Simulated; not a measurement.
**Run report: Si, single-point calculation**

- system: Si (slab, 8 atoms in the cell)
- method: DFT, PBE, plane waves, PAW, no spin polarisation

The structure derives from a Materials Project entry. Figures and captions count atoms from 1; the log counts them from 0 in places.

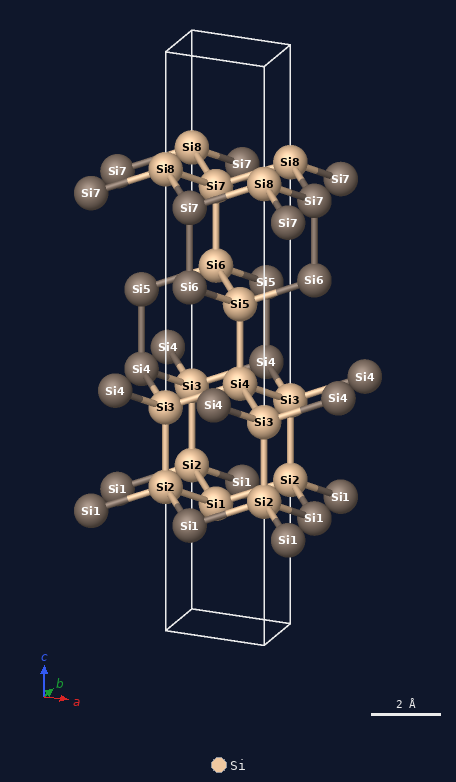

*The structure (ball-and-stick view of the cell of the calculation, with the vacuum cut short, seen slightly off an axis; neighbours outside the cell are drawn fainter; atoms are numbered from 1 in the order of the input).*

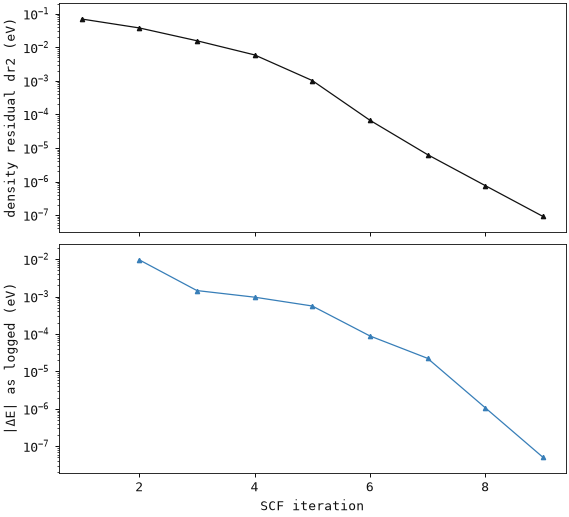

*Convergence of the self-consistent field: density residual dr2 and size of the energy change against the SCF iteration.*

The residual falls at every step.

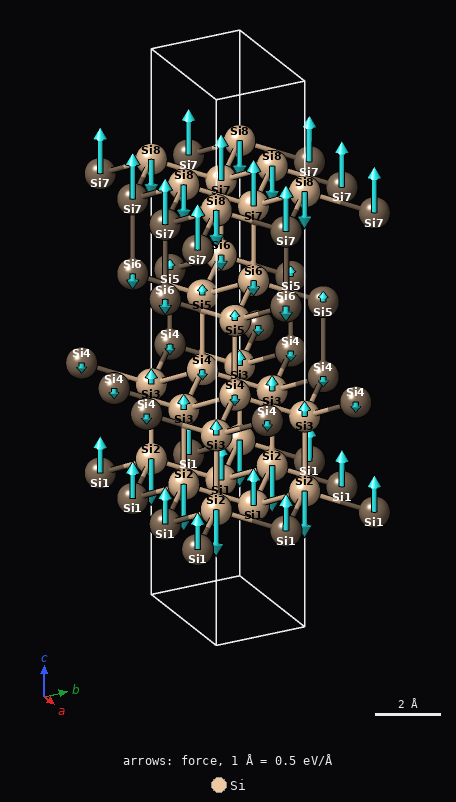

*Forces on the atoms as teal arrows (ball-and-stick view of the 2 × 1 repeat of the cell, with the vacuum cut short, seen slightly off an axis; neighbours outside the cell are drawn fainter; atoms are numbered from 1 in the order of the input).*

The largest act on Si2, Si7 (0.75 eV/Å); Si1, Si8 (0.60 eV/Å); Si3, Si6 (0.25 eV/Å). The geometry is not a stationary point of this energy.

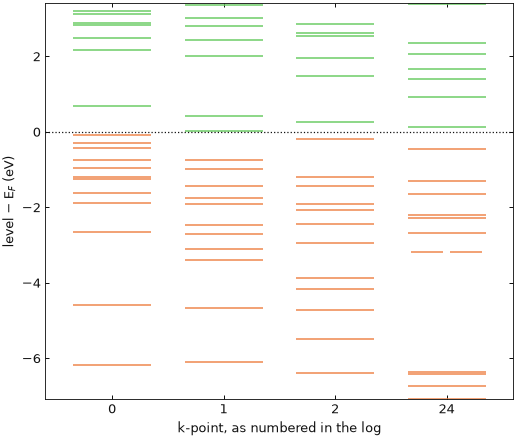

*Kohn–Sham levels near the Fermi level (dotted) at the few k-points that the log prints; levels within 0.02 eV of each other stand side by side.*

The system is metallic on the full mesh.

The input and output of the run follow.

**The input**
```yaml
crystal:
  lattice:
    - [3.8679403904, 0.0, 0.0]
    - [-1.9339701952, 3.3497346384, 0.0]
    - [0.0, 0.0, 25.2640203379]
  atoms:
    - { symbol: Si, position: [0.3333333333, 0.6666666667, 0.2968648655] }
    - { symbol: Si, position: [0.0, 0.0, 0.3281164247] }
    - { symbol: Si, position: [0.0, 0.0, 0.4218711021] }
    - { symbol: Si, position: [0.6666666667, 0.3333333333, 0.4531226613] }
    - { symbol: Si, position: [0.6666666667, 0.3333333333, 0.5468773387] }
    - { symbol: Si, position: [0.3333333333, 0.6666666667, 0.5781288979] }
    - { symbol: Si, position: [0.3333333333, 0.6666666667, 0.6718835753] }
    - { symbol: Si, position: [0.0, 0.0, 0.7031351345] }
basis:
  ecutwfc: 420
kpoints:
  mp_grid: { grid: [9, 9, 1], shift: [0.5, 0.5, 0.0] }
hamiltonian:
  xc: pbe
scf:
  occupations: { method: gaussian, width: 0.05 }
output:
  forces: true
  eigenvalues: true
  stress: true
efield:
  axis: 3
  dipole_correction: true
  ramp_width: 0.04
```

Run as:
```bash
dft run input.yaml --threads 4 --pin off --max-ram 8192MiB --backend cpu --events-out ev --progress --plain --runs-dir out
```

**What the program printed**
```
Warning: crystal.symmetry: narrowed to the stabiliser of the k-point mesh — unitary ops 6 → 2; excluded 4 operations that carry a point of the 9×9×1 mesh (shift [0.5, 0.5, 0]) off the mesh (the run samples exactly the mesh kpoints.mp_grid names, as under crystal.symmetry.detect: false, and its converged state has the mesh's symmetry, not the crystal's; ε∞, the Born charges and the force constants of a linear response (`dielectric:` by the response, `phonons.method: dfpt`) are averaged over those of the crystal's operations that the state keeps within a tolerance, where `mesh_tensors`, `unaveraged_element` or `gamma_mean_max_change_ev_ang2` stands beside them; a row that `dielectric.field_direction` solves alone is averaged likewise, with nothing beside; a Γ-centred mesh of equal divisions is mapped onto itself by every operation and keeps the whole group, as does a half-shifted one under kpoints.further_shifts: images)
Engine: dft, aarch64-unknown-linux-gnu
Pseudopotentials: kind: paw
Pseudopotential: Si, paw, valence charge 4, recommended cutoff 420 eV (normal), Si.paw
Functional definition: PBE
  parameter kappa = 0.804
  parameter beta = 0.06672455060314922
  exchange = pbe_x(kappa = kappa, mu = beta*pi^2/3)
  correlation = pbe_c(beta = beta)
Crystal: 8 atoms, lattice volume = 327.335 Å³
Basis set: ecut = 420 eV, 6469 PW (Γ), exchange–correlation on 54×54×360 points (8 copies of the dense FFT grid, shifted against one another)
Bands: 24, of which v1, the nominal top of the filled ones, is band 16 counted from 1 (15 counted from 0)
Symmetry: 2 space group operations
k-points: 25 of 81 (time reversal used)
Non-local potential: Si, projectors of the file, l = 0: 2, l = 1: 2, l = 2: 2
PAW form: soft (Blöchl's): semilocal exchange-correlation on the pseudo side does not see the compensation charge
PAW one-centre angular grid: Si, 110 points (default); XC on 64 Gauss nodes
Initial density: superposition of atomic densities (neutral atoms: chi_scale 0, normalization atom), corrected by the library's trained network
Initial wavefunctions: pseudopotential atomic-orbital guess
Functional: x = pbe(κ = 0.804, μ = 0.2195149727645171), c = pbe(β = 0.06672455060314922)
SCF iter   1: F=—  HF=-5083.891906 eV  |F-HF|=—  |Δ(HF+E_count)|=         —  Δρ=2.61e-3  dr2=7.03e-2  ethr=1.77e-3  p=0.000 e·Å  D=5.41e-15 V/Å  ΔV_dip=-0.00 eV  dr2_dipole=7.99e-7  V_vac-E_F(+/−)=4.99/4.99 eV  ⟨swp⟩=9.2  Hψ=4316  notcnv=0  defer=15
efield: sawtooth ramp at fractional position 0.9800 (placed from the atoms, in the widest stretch of the axis that holds none; the zero of the levels goes with the place), width 0.0400; the density the first Hamiltonian is built on has a dipole p = 0.000 e·Å; the dipole correction subtracts the counter field D = 5.41e-15 V/Å, which shifts the + side's vacuum level by -0.00 eV against the − side's; the planar-averaged density in the ramp window peaks in size at 5.1e-5 e/Å³
preconditioner: auto → LDOS  [metal: Δε(μ)=0.035 eV  Ē_g=7.423 eV  σ=0.050 eV  W_gap=0.36  n_scr=14 (ndim 8)  ℏωp=11.6 eV  f_vac=0.429  D(μ)=8.78/eV (n_scr^D=70)  β→1.0]
SCF iter   2: F=—  HF=-5083.882295 eV  |F-HF|=—  |Δ(HF+E_count)|=   9.61e-3  Δρ=1.24e-3  dr2=3.81e-2  ethr=2.20e-4  p=0.000 e·Å  D=3.11e-6 V/Å  ΔV_dip=-0.00 eV  dr2_dipole=1.05e-6  V_vac-E_F(+/−)=4.96/4.96 eV  ⟨swp⟩=2.8  Hψ=1314  notcnv=0  defer=49
SCF iter   3: F=—  HF=-5083.880849 eV  |F-HF|=—  |Δ(HF+E_count)|=   1.45e-3  Δρ=5.78e-4  dr2=1.58e-2  ethr=1.19e-4  p=0.000 e·Å  D=2.12e-7 V/Å  ΔV_dip=-0.00 eV  dr2_dipole=1.18e-7  V_vac-E_F(+/−)=4.93/4.93 eV  ⟨swp⟩=1.6  Hψ=746  notcnv=0  defer=49
SCF iter   4: F=—  HF=-5083.879884 eV  |F-HF|=—  |Δ(HF+E_count)|=   9.65e-4  Δρ=4.48e-4  dr2=5.98e-3  ethr=4.95e-5  p=-0.000 e·Å  D=-1.61e-6 V/Å  ΔV_dip=0.00 eV  dr2_dipole=1.21e-7  V_vac-E_F(+/−)=4.87/4.87 eV  ⟨swp⟩=1.2  Hψ=555  notcnv=0  defer=49
SCF iter   5: F=—  HF=-5083.879323 eV  |F-HF|=—  |Δ(HF+E_count)|=   5.61e-4  Δρ=1.82e-4  dr2=1.03e-3  ethr=1.87e-5  p=-0.000 e·Å  D=-9.36e-7 V/Å  ΔV_dip=0.00 eV  dr2_dipole=7.52e-9  V_vac-E_F(+/−)=4.84/4.84 eV  ⟨swp⟩=1.1  Hψ=554  notcnv=0  defer=49
SCF iter   6: F=—  HF=-5083.879234 eV  |F-HF|=—  |Δ(HF+E_count)|=   8.88e-5  Δρ=7.67e-5  dr2=6.74e-5  ethr=3.22e-6  p=0.000 e·Å  D=2.94e-7 V/Å  ΔV_dip=-0.00 eV  dr2_dipole=1.91e-9  V_vac-E_F(+/−)=4.83/4.83 eV  ⟨swp⟩=2.1  Hψ=660  notcnv=0  defer=49
SCF iter   7: F=—  HF=-5083.879212 eV  |F-HF|=—  |Δ(HF+E_count)|=   2.24e-5  Δρ=2.32e-5  dr2=6.36e-6  ethr=2.11e-7  p=0.000 e·Å  D=6.12e-7 V/Å  ΔV_dip=-0.00 eV  dr2_dipole=4.27e-9  V_vac-E_F(+/−)=4.83/4.83 eV  ⟨swp⟩=2.1  Hψ=940  notcnv=0  defer=49
SCF iter   8: F=—  HF=-5083.879213 eV  |F-HF|=—  |Δ(HF+E_count)|=   1.07e-6  Δρ=6.04e-6  dr2=7.59e-7  ethr=1.99e-8  p=0.000 e·Å  D=2.20e-7 V/Å  ΔV_dip=-0.00 eV  dr2_dipole=9.54e-12  V_vac-E_F(+/−)=4.83/4.83 eV  ⟨swp⟩=2.4  Hψ=867  notcnv=0  defer=49
SCF iter   9: F=-5083.879213 eV  HF=-5083.879213 eV  |F-HF|=3.27e-8  |Δ(HF+E_count)|=   5.09e-8  Δρ=2.54e-6  dr2=9.16e-8  ethr=3.13e-10  p=0.000 e·Å  D=5.98e-8 V/Å  ΔV_dip=-0.00 eV  dr2_dipole=1.32e-11  V_vac-E_F(+/−)=4.83/4.83 eV  ⟨swp⟩=13.1  Hψ=3927  notcnv=0
SCF 1 converged in 9 iterations: F = -5083.879213 eV  dr2 = 9.16e-8
  greatest PAW one-centre occupation: 0.663 electrons in one spin orbital (limit 2), on the Si atom at site 7 (counted from 0), in its partial waves of l = 0
SCF converged after 9 iterations
Free energy (F): -5083.879213 eV
Harris-Foulkes:  -5083.879213 eV  (|F-HF|=3.27e-8)
Internal energy: -5083.868274 eV  (E = F + TS)
E sigma→0 (E₀):  -5083.873743 eV
Entropy (-TS):   -0.010939 eV (-1.367 meV/atom)
Fermi energy:    0.561852 eV
Dipole field:    D = 0.000004 V/Å  (p = 0.000007 e·Å, saw-weighted, corrected)
Work function:   Φ+ = 4.8292 eV   Φ− = 4.8293 eV
Levels:          The Fermi level and band energies are counted from a zero that moves with the ramp; work functions are not
--- Per-component energies (eV) ---
  E_band       = -135.004812
  E_kinetic    = 315.842090
  E_local      = -7952.604347  (includes V_loc(G=0)·N_el)
  E_nonlocal   = 207.299120
  E_hartree    = 3840.996963
  E_xc         = -437.812579
  E_vxc        = -368.808752  (∫ρ·V_xc dr)
  E_paw        = -4101.124817  (= ΣΔE_a)
  E_vpaw       = -18.743840  (= ΣTr[D̂ρ^β])
  E_aug_tail   = 0.000052  (compensation charges beyond the density's cutoff)
  E_efield     = 0.000000  (sawtooth field / dipole correction)
  E_vefield    = 0.000000  (∫n·V_field dr)
  E_ewald      = 3043.535244
  E_smearing   = -0.010939  (= −TS)
  E_closure    = 0.000000  (closes the sum)
  Σ components = -5083.879213   (vs F -5083.879213, Δ=0.00e0)
--- Forces (eV/Å), atoms counted from 1 ---
  atom   1  Si    -0.00537564     0.00310362     0.60167903
  atom   2  Si     0.00097595    -0.00056347    -0.75047808
  atom   3  Si     0.00118884    -0.00068638     0.25068731
  atom   4  Si    -0.00184456     0.00106496    -0.17320292
  atom   5  Si     0.00184462    -0.00106499     0.17320383
  atom   6  Si    -0.00118890     0.00068641    -0.25068899
  atom   7  Si    -0.00097599     0.00056349     0.75048041
  atom   8  Si     0.00537567    -0.00310364    -0.60168164
  max |Σ_I F_I| component: 1.03e-6 eV/Å
--- Stress (GPa, compression-positive) ---
       -0.371100       0.013408       0.022687
        0.013408      -0.355619      -0.013098
        0.022687      -0.013098      -0.116430
  P = ⅓ Tr σ = -0.2810 GPa (-2.810 kbar)
--- Band table (eV; the first three rows and the last of 25) ---
  k-point 0: bands = ["-11.0183", "-10.4409", "-9.6769", "-9.0749", "-5.6134", "-4.0255", "-2.0979", "-1.3319", "-1.0625", "-0.6915", "-0.6216", "-0.3900", "-0.1864", "0.1310", "0.2631", "0.4739", "1.2412", "2.7373", "3.0440", "3.3898", "3.4444", "3.6790", "3.7640", "4.0185"]
  k-point 1: bands = ["-10.6715", "-10.0975", "-9.3337", "-8.7255", "-5.5414", "-4.0990", "-2.8432", "-2.5298", "-2.1476", "-1.9055", "-1.3610", "-1.1802", "-0.8745", "-0.4321", "-0.1944", "0.5765", "0.9839", "2.5761", "2.9951", "3.3660", "3.5717", "3.9115", "4.3986", "4.5316"]
  k-point 2: bands = ["-10.0698", "-9.5075", "-8.7504", "-8.1267", "-5.8315", "-4.9254", "-4.1508", "-3.6077", "-3.3070", "-2.3817", "-1.8823", "-1.4959", "-1.3574", "-0.8609", "-0.6349", "0.3756", "0.8304", "2.0497", "2.5166", "3.1017", "3.1829", "3.4246", "4.1587", "4.6090"]
  k-point 24: bands = ["-8.9347", "-8.5688", "-8.0169", "-7.3112", "-6.5221", "-6.1606", "-5.8574", "-5.7907", "-2.6258", "-2.6156", "-2.1288", "-1.7299", "-1.6510", "-1.0822", "-0.7400", "0.1143", "0.6790", "1.4936", "1.9596", "2.2169", "2.6187", "2.9142", "3.9379", "4.3348"]
```

**Results in brief**

| quantity | value |
| --- | --- |
| outcome | converged |
| electrons treated | 32 |
| free energy | −5083.8792 eV |
| Fermi energy | 0.562 eV |
| gap on the k-point mesh | none (metallic) |
| largest force (length of the vector) | 0.750 eV/Å |
| hardware | 4 threads of Arm Neoverse V1, 24 GiB of memory available, shared host |
| wall time | 5.2 s (CPU time 20 s) |
| peak memory | 0.62 GiB |

Settings chosen away from the usual ones: kpoints.mp_grid.shift set to [0.5, 0.5, 0.0]. The program warns: the k-point mesh lowers the symmetry that the run can use.
